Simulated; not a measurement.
# Geometry relaxation, with input and output: Ti₄O₃ (part 1 of 2)

- system: Ti₄O₃ (slab, 7 atoms in the cell)
- method: DFT PBE, scalar-relativistic, plane waves, PAW, PAW set soft_1, no spin polarisation

The structure derives from an entry of the Crystallography Open Database. The input holds or restrains some coordinates. Forces given for the steps count only the free coordinates. Figures and captions count atoms from 1; the log counts them from 0 in places.

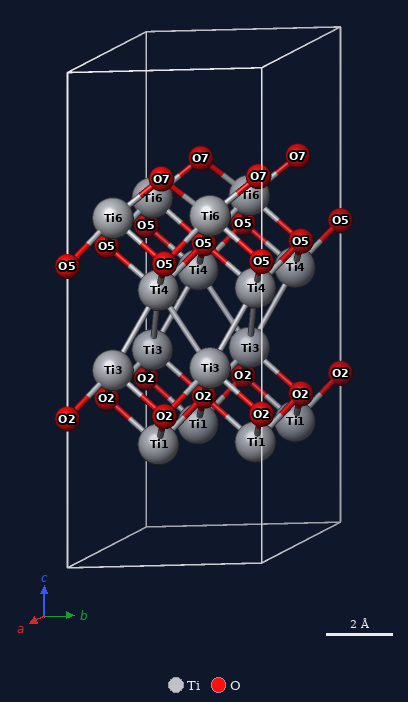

Figure 1. The input geometry (ball-and-stick view of the 2 × 2 repeat of the cell, with the vacuum cut short, seen slightly off an axis; atoms are numbered from 1 in the order of the input). An atom can appear more than once, as a periodic image.

Input
```yaml
crystal:
  lattice:
    - [2.9788563649, 0.0, 0.0]
    - [-1.4894281825, 2.5797652862, 0.0]
    - [0.0, 0.0, 22.8294033475]
  atoms:
    - { symbol: Ti, position: [0.3333333333, 0.6666666667, 0.1752126387] }
    - { symbol: O, position: [0.0, 0.0, 0.2312502664] }
    - { symbol: Ti, position: [0.6666666667, 0.3333333333, 0.2872878942] }
    - { symbol: Ti, position: [0.3333333333, 0.6666666667, 0.3868265946] }
    - { symbol: O, position: [0.0, 0.0, 0.4408221888] }
    - { symbol: Ti, position: [0.6666666667, 0.3333333333, 0.4962636638] }
    - { symbol: O, position: [0.6666666667, 0.8333333333, 0.5488274554] }
basis:
  ecutwfc: 420
kpoints:
  mp_grid: { grid: [9, 9, 1] }
hamiltonian:
  xc: pbe
  pseudopotentials: { kind: paw, paw: { folder: soft_1 } }
scf:
  occupations: { method: gaussian, width: 0.1 }
output:
  forces: true
  eigenvalues: true
relax:
  adjacent_minimum: "off"
  f_tol: 0.025
  max_steps: 16
  constraints: [{ sites: [0, 1, 2, 3, 4, 5] }, { sites: [6], fix: xy }]
efield:
  axis: 3
  dipole_correction: true
  ramp_width: 0.04
```

Machine: 2 threads of Arm Neoverse N1, 98 GiB of memory available, shared host.

Command:
```bash
dft run input.yaml --threads 2 --pin off --max-ram 6144MiB --backend cpu --events-out ev --progress --plain --runs-dir out
```

What the program printed
```
Engine: dft, aarch64-unknown-linux-gnu
Pseudopotentials: kind: paw
Pseudopotential: Ti, paw, valence charge 12, recommended cutoff 420 eV (normal), [file]
Pseudopotential: O, paw, valence charge 6, recommended cutoff 420 eV (normal), [file]
Functional definition: PBE
  parameter kappa = 0.804
  parameter beta = 0.06672455060314922
  exchange = pbe_x(kappa = kappa, mu = beta*pi^2/3)
  correlation = pbe_c(beta = beta)
Crystal: 7 atoms, lattice volume = 175.438 Å³
Basis set: ecut = 420 eV, 3341 PW (Γ), exchange–correlation on 40×40×320 points (8 copies of the dense FFT grid, shifted against one another)
Bands: 40, of which v1, the nominal top of the filled ones, is band 33 counted from 1 (32 counted from 0)
Symmetry: 2 space group operations
Space group: Cm (ITA 8), of the structure as read, at distance tolerance 5.6e-5 Å
k-points: 25 of 81 (time reversal used)
Non-local potential: Ti, projectors of the file, l = 0: 3, l = 1: 2, l = 2: 3, l = 3: 1
Non-local potential: O, projectors of the file, l = 0: 2, l = 1: 2, l = 2: 1
PAW form: soft (Blöchl's): semilocal exchange-correlation on the pseudo side does not see the compensation charge
PAW one-centre angular grid: Ti, 590 points (default); XC on 64 Gauss nodes
PAW one-centre angular grid: O, 110 points (default); XC on 64 Gauss nodes
Initial density: superposition of atomic densities (neutral atoms: chi_scale 0, normalization atom)
Initial wavefunctions: pseudopotential atomic-orbital guess
Functional: x = pbe(κ = 0.804, μ = 0.2195149727645171), c = pbe(β = 0.06672455060314922)
SCF iter   1: F=—  HF=-11711.544025 eV  |F-HF|=—  |Δ(HF+E_count)|=         —  Δρ=1.07e-1  dr2=5.24e1  ethr=3.10e-3  p=0.000 e·Å  D=2.30e-7 V/Å  ΔV_dip=-0.00 eV  dr2_dipole=1.21e1  V_vac-E_F(+/−)=7.39/7.39 eV  ⟨swp⟩=8.2  Hψ=4955  notcnv=0
efield: sawtooth ramp at fractional position 0.8420 (placed from the atoms, in the widest stretch of the axis that holds none; the zero of the levels goes with the place), width 0.0400; the density the first Hamiltonian is built on has a dipole p = 0.000 e·Å; the dipole correction subtracts the counter field D = 2.30e-7 V/Å, which shifts the + side's vacuum level by -0.00 eV against the − side's; the planar-averaged density in the ramp window peaks in size at 1.2e-6 e/Å³
preconditioner: auto → LDOS  [metal: Δε(μ)=0.054 eV  Ē_g=8.021 eV  σ=0.100 eV  W_gap=0.29  n_scr=16 (ndim 8)  ℏωp=15.4 eV  f_vac=0.480  D(μ)=6.15/eV (n_scr^D=48)  β→1.0]
SCF iter   2: F=—  HF=-11707.435378 eV  |F-HF|=—  |Δ(HF+E_count)|=    4.11e0  Δρ=8.18e-2  dr2=2.92e1  ethr=3.10e-3  p=-0.105 e·Å  D=-1.08e-1 V/Å  ΔV_dip=2.47 eV  dr2_dipole=1.57e1  V_vac-E_F(+/−)=6.43/3.97 eV  ⟨swp⟩=5.2  Hψ=3044  notcnv=0  defer=25
SCF iter   3: F=—  HF=-11706.381741 eV  |F-HF|=—  |Δ(HF+E_count)|=    1.05e0  Δρ=3.19e-2  dr2=4.78e0  ethr=3.10e-3  p=-0.049 e·Å  D=-5.07e-2 V/Å  ΔV_dip=1.16 eV  dr2_dipole=2.51e-4  V_vac-E_F(+/−)=5.94/4.79 eV  ⟨swp⟩=4.4  Hψ=2406  notcnv=0  defer=32
SCF iter   4: F=—  HF=-11706.001924 eV  |F-HF|=—  |Δ(HF+E_count)|=   3.80e-1  Δρ=1.14e-2  dr2=1.16e0  ethr=3.10e-3  p=-0.065 e·Å  D=-6.65e-2 V/Å  ΔV_dip=1.52 eV  dr2_dipole=3.59e-1  V_vac-E_F(+/−)=6.52/5.00 eV  ⟨swp⟩=2.6  Hψ=1764  notcnv=0  defer=33
SCF iter   5: F=—  HF=-11705.972764 eV  |F-HF|=—  |Δ(HF+E_count)|=   2.92e-2  Δρ=6.10e-3  dr2=8.29e-2  ethr=1.75e-3  p=-0.085 e·Å  D=-8.75e-2 V/Å  ΔV_dip=2.00 eV  dr2_dipole=2.07e-2  V_vac-E_F(+/−)=6.89/4.89 eV  ⟨swp⟩=2.6  Hψ=1459  notcnv=0  defer=29
SCF iter   6: F=—  HF=-11705.968943 eV  |F-HF|=—  |Δ(HF+E_count)|=   3.82e-3  Δρ=1.48e-3  dr2=9.74e-3  ethr=1.26e-4  p=-0.080 e·Å  D=-8.24e-2 V/Å  ΔV_dip=1.88 eV  dr2_dipole=5.00e-3  V_vac-E_F(+/−)=6.72/4.84 eV  ⟨swp⟩=2.5  Hψ=1526  notcnv=0  defer=29
SCF iter   7: F=—  HF=-11705.970371 eV  |F-HF|=—  |Δ(HF+E_count)|=   1.43e-3  Δρ=7.76e-4  dr2=3.82e-3  ethr=1.48e-5  p=-0.083 e·Å  D=-8.59e-2 V/Å  ΔV_dip=1.96 eV  dr2_dipole=1.54e-3  V_vac-E_F(+/−)=6.74/4.78 eV  ⟨swp⟩=2.2  Hψ=1334  notcnv=0  defer=29
SCF iter   8: F=—  HF=-11705.970773 eV  |F-HF|=—  |Δ(HF+E_count)|=   4.01e-4  Δρ=4.44e-4  dr2=1.02e-3  ethr=5.78e-6  p=-0.084 e·Å  D=-8.61e-2 V/Å  ΔV_dip=1.97 eV  dr2_dipole=3.38e-4  V_vac-E_F(+/−)=6.71/4.75 eV  ⟨swp⟩=1.6  Hψ=1063  notcnv=0  defer=29
SCF iter   9: F=—  HF=-11705.970895 eV  |F-HF|=—  |Δ(HF+E_count)|=   1.22e-4  Δρ=2.08e-4  dr2=2.06e-4  ethr=1.54e-6  p=-0.084 e·Å  D=-8.70e-2 V/Å  ΔV_dip=1.99 eV  dr2_dipole=2.93e-5  V_vac-E_F(+/−)=6.71/4.72 eV  ⟨swp⟩=2.0  Hψ=1144  notcnv=0  defer=29
SCF iter  10: F=—  HF=-11705.970912 eV  |F-HF|=—  |Δ(HF+E_count)|=   1.73e-5  Δρ=6.87e-5  dr2=2.72e-5  ethr=3.11e-7  p=-0.085 e·Å  D=-8.75e-2 V/Å  ΔV_dip=2.00 eV  dr2_dipole=1.32e-5  V_vac-E_F(+/−)=6.71/4.71 eV  ⟨swp⟩=2.1  Hψ=1204  notcnv=0  defer=29
SCF iter  11: F=-11705.970908 eV  HF=-11705.970914 eV  |F-HF|=6.86e-6  |Δ(HF+E_count)|=   2.58e-6  Δρ=2.72e-5  dr2=4.99e-6  ethr=2.37e-8  p=-0.085 e·Å  D=-8.76e-2 V/Å  ΔV_dip=2.00 eV  dr2_dipole=3.13e-6  V_vac-E_F(+/−)=6.71/4.71 eV  ⟨swp⟩=16.8  Hψ=4851  notcnv=0
SCF 1 converged in 11 iterations: F = -11705.970908 eV  dr2 = 4.99e-6
  greatest PAW one-centre occupation: 0.999 electrons in one spin orbital (limit 2), on the Ti atom at site 2 (counted from 0), in its partial waves of l = 0
relax step   1: F+E_penalty+E_count = -11705.97090759 eV  Δ(F+E_penalty+E_count) = +0.000e0 eV  max|allowed force component| = 1.925e0 eV/Å  Δτ_max = 0.0000 Å  (11 SCF iters, dr2 threshold 1.56e-5 eV, accepted)
Initial density: handed on by an earlier stage of this run
Initial wavefunctions: those handed on with the density
iter 1 solved again at ethr=6.19e-5 eV; its pass at ethr=3.10e-3 eV (dr2=4.09e-2 eV) is discarded
SCF iter   1: F=—  HF=-11706.077472 eV  |F-HF|=—  |Δ(HF+E_count)|=         —  Δρ=3.82e-3  dr2=3.87e-2  ethr=6.19e-5  p=-0.085 e·Å  D=-8.76e-2 V/Å  ΔV_dip=2.00 eV  dr2_dipole=7.06e-3  V_vac-E_F(+/−)=6.71/4.71 eV  ⟨swp⟩=2.0  Hψ=3206  notcnv=0  defer=27
efield: sawtooth ramp at fractional position 0.8420 (handed on by an earlier solve), width 0.0400; the density the first Hamiltonian is built on has a dipole p = -0.085 e·Å; the dipole correction subtracts the counter field D = -8.76e-2 V/Å, which shifts the + side's vacuum level by +2.00 eV against the − side's; the planar-averaged density in the ramp window peaks in size at 3.0e-6 e/Å³
preconditioner: auto → LDOS  [metal: Δε(μ)=0.024 eV  Ē_g=8.321 eV  σ=0.100 eV  W_gap=0.13  n_scr=16 (ndim 8)  ℏωp=16.3 eV  f_vac=0.497  D(μ)=5.86/eV (n_scr^D=34)  β→1.0]
SCF iter   2: F=—  HF=-11706.069401 eV  |F-HF|=—  |Δ(HF+E_count)|=   8.07e-3  Δρ=2.52e-3  dr2=1.37e-2  ethr=5.86e-5  p=-0.054 e·Å  D=-5.58e-2 V/Å  ΔV_dip=1.27 eV  dr2_dipole=1.28e-3  V_vac-E_F(+/−)=5.99/4.71 eV  ⟨swp⟩=3.0  Hψ=1673  notcnv=0  defer=27
SCF iter   3: F=—  HF=-11706.064989 eV  |F-HF|=—  |Δ(HF+E_count)|=   4.41e-3  Δρ=3.38e-4  dr2=6.41e-4  ethr=2.08e-5  p=-0.066 e·Å  D=-6.83e-2 V/Å  ΔV_dip=1.56 eV  dr2_dipole=4.08e-5  V_vac-E_F(+/−)=6.27/4.71 eV  ⟨swp⟩=3.0  Hψ=1467  notcnv=0  defer=27
SCF iter   4: F=—  HF=-11706.064961 eV  |F-HF|=—  |Δ(HF+E_count)|=   2.73e-5  Δρ=1.85e-4  dr2=1.67e-4  ethr=9.72e-7  p=-0.066 e·Å  D=-6.79e-2 V/Å  ΔV_dip=1.55 eV  dr2_dipole=3.34e-5  V_vac-E_F(+/−)=6.27/4.71 eV  ⟨swp⟩=2.5  Hψ=1419  notcnv=0  defer=27
SCF iter   5: F=-11706.064919 eV  HF=-11706.064969 eV  |F-HF|=4.96e-5  |Δ(HF+E_count)|=   7.47e-6  Δρ=8.25e-5  dr2=4.73e-5  ethr=1.52e-7  p=-0.066 e·Å  D=-6.78e-2 V/Å  ΔV_dip=1.55 eV  dr2_dipole=8.57e-6  V_vac-E_F(+/−)=6.26/4.71 eV  ⟨swp⟩=12.1  Hψ=4964  notcnv=0
SCF 2 converged in 5 iterations: F = -11706.064919 eV  dr2 = 4.73e-5
relax step   2: F+E_penalty+E_count = -11706.06491929 eV  Δ(F+E_penalty+E_count) = -9.401e-2 eV  max|allowed force component| = 7.007e-1 eV/Å  Δτ_max = 0.0708 Å  (5 SCF iters, dr2 threshold 1.00e-4 eV, accepted)
SCF iter   1: F=—  HF=-11706.082060 eV  |F-HF|=—  |Δ(HF+E_count)|=         —  Δρ=2.09e-3  dr2=1.33e-2  ethr=1.67e-4  p=-0.066 e·Å  D=-6.78e-2 V/Å  ΔV_dip=1.55 eV  dr2_dipole=1.15e-3  V_vac-E_F(+/−)=6.26/4.72 eV  ⟨swp⟩=2.1  Hψ=1920  notcnv=0  defer=23
efield: sawtooth ramp at fractional position 0.8420 (handed on by an earlier solve), width 0.0400; the density the first Hamiltonian is built on has a dipole p = -0.066 e·Å; the dipole correction subtracts the counter field D = -6.78e-2 V/Å, which shifts the + side's vacuum level by +1.55 eV against the − side's; the planar-averaged density in the ramp window peaks in size at 3.8e-6 e/Å³
preconditioner: auto → LDOS  [metal: Δε(μ)=0.032 eV  Ē_g=8.372 eV  σ=0.100 eV  W_gap=0.18  n_scr=16 (ndim 8)  ℏωp=16.3 eV  f_vac=0.498  D(μ)=5.67/eV (n_scr^D=16)  β→1.0]
SCF iter   2: F=—  HF=-11706.079281 eV  |F-HF|=—  |Δ(HF+E_count)|=   2.78e-3  Δρ=1.38e-3  dr2=5.09e-3  ethr=2.01e-5  p=-0.048 e·Å  D=-4.99e-2 V/Å  ΔV_dip=1.14 eV  dr2_dipole=6.55e-4  V_vac-E_F(+/−)=5.85/4.72 eV  ⟨swp⟩=3.0  Hψ=1910  notcnv=0  defer=25
SCF iter   3: F=—  HF=-11706.077854 eV  |F-HF|=—  |Δ(HF+E_count)|=   1.43e-3  Δρ=2.23e-4  dr2=3.76e-4  ethr=7.71e-6  p=-0.055 e·Å  D=-5.70e-2 V/Å  ΔV_dip=1.30 eV  dr2_dipole=5.03e-5  V_vac-E_F(+/−)=6.02/4.72 eV  ⟨swp⟩=3.0  Hψ=1435  notcnv=0  defer=25
SCF iter   4: F=—  HF=-11706.077850 eV  |F-HF|=—  |Δ(HF+E_count)|=   4.03e-6  Δρ=1.28e-4  dr2=9.14e-5  ethr=5.69e-7  p=-0.055 e·Å  D=-5.68e-2 V/Å  ΔV_dip=1.30 eV  dr2_dipole=2.10e-5  V_vac-E_F(+/−)=6.01/4.72 eV  ⟨swp⟩=2.2  Hψ=1339  notcnv=0  defer=25
SCF iter   5: F=-11706.077825 eV  HF=-11706.077853 eV  |F-HF|=2.85e-5  |Δ(HF+E_count)|=   3.64e-6  Δρ=7.19e-5  dr2=2.86e-5  ethr=4.65e-8  p=-0.055 e·Å  D=-5.66e-2 V/Å  ΔV_dip=1.29 eV  dr2_dipole=2.33e-6  V_vac-E_F(+/−)=6.01/4.72 eV  ⟨swp⟩=12.8  Hψ=4830  notcnv=0
SCF 3 converged in 5 iterations: F = -11706.077825 eV  dr2 = 2.86e-5
relax step   3: F+E_penalty+E_count = -11706.07782488 eV  Δ(F+E_penalty+E_count) = -1.291e-2 eV  max|allowed force component| = 2.768e-2 eV/Å  Δτ_max = 0.0378 Å  (5 SCF iters, dr2 threshold 3.07e-5 eV, accepted)
iter 1 solved again at ethr=4.23e-8 eV; its pass at ethr=3.10e-3 eV (dr2=2.79e-5 eV) is discarded
SCF iter   1: F=—  HF=-11706.077880 eV  |F-HF|=—  |Δ(HF+E_count)|=         —  Δρ=7.17e-5  dr2=2.79e-5  ethr=4.23e-8  p=-0.055 e·Å  D=-5.66e-2 V/Å  ΔV_dip=1.29 eV  dr2_dipole=2.06e-6  V_vac-E_F(+/−)=6.01/4.72 eV  ⟨swp⟩=1.0  Hψ=2600  notcnv=0
efield: sawtooth ramp at fractional position 0.8420 (handed on by an earlier solve), width 0.0400; the density the first Hamiltonian is built on has a dipole p = -0.055 e·Å; the dipole correction subtracts the counter field D = -5.66e-2 V/Å, which shifts the + side's vacuum level by +1.29 eV against the − side's; the planar-averaged density in the ramp window peaks in size at 3.9e-6 e/Å³
preconditioner: auto → LDOS  [metal: Δε(μ)=0.033 eV  Ē_g=8.380 eV  σ=0.100 eV  W_gap=0.18  n_scr=16 (ndim 8)  ℏωp=16.3 eV  f_vac=0.498  D(μ)=5.72/eV (n_scr^D=16)  β→1.0]
SCF iter   2: F=—  HF=-11706.077856 eV  |F-HF|=—  |Δ(HF+E_count)|=   2.40e-5  Δρ=1.07e-4  dr2=5.43e-5  ethr=4.23e-8  p=-0.055 e·Å  D=-5.66e-2 V/Å  ΔV_dip=1.29 eV  dr2_dipole=1.39e-7  V_vac-E_F(+/−)=6.01/4.72 eV  ⟨swp⟩=2.0  Hψ=1221  notcnv=0
SCF iter   3: F=—  HF=-11706.077853 eV  |F-HF|=—  |Δ(HF+E_count)|=   2.81e-6  Δρ=1.08e-5  dr2=7.37e-7  ethr=4.23e-8  p=-0.055 e·Å  D=-5.66e-2 V/Å  ΔV_dip=1.29 eV  dr2_dipole=7.07e-8  V_vac-E_F(+/−)=6.01/4.72 eV  ⟨swp⟩=2.0  Hψ=1078  notcnv=0
SCF iter   4: F=-11706.077853 eV  HF=-11706.077853 eV  |F-HF|=4.17e-8  |Δ(HF+E_count)|=   4.85e-8  Δρ=4.56e-6  dr2=4.69e-8  ethr=1.52e-10  p=-0.055 e·Å  D=-5.66e-2 V/Å  ΔV_dip=1.29 eV  dr2_dipole=1.24e-8  V_vac-E_F(+/−)=6.01/4.72 eV  ⟨swp⟩=5.2  Hψ=4817  notcnv=0
SCF 4 converged in 4 iterations: F = -11706.077853 eV  dr2 = 4.69e-8
relax step   4: F+E_penalty+E_count = -11706.07785304 eV  Δ(F+E_penalty+E_count) = -2.816e-5 eV  max|allowed force component| = 2.738e-2 eV/Å  Δτ_max = 0.0000 Å  (4 SCF iters, accepted)
```

The PBE relaxation behind this (7 atoms in its input) took 91 s of wall time on 2 threads of Arm Neoverse N1. The machine was shared with other jobs. The program was a development build.
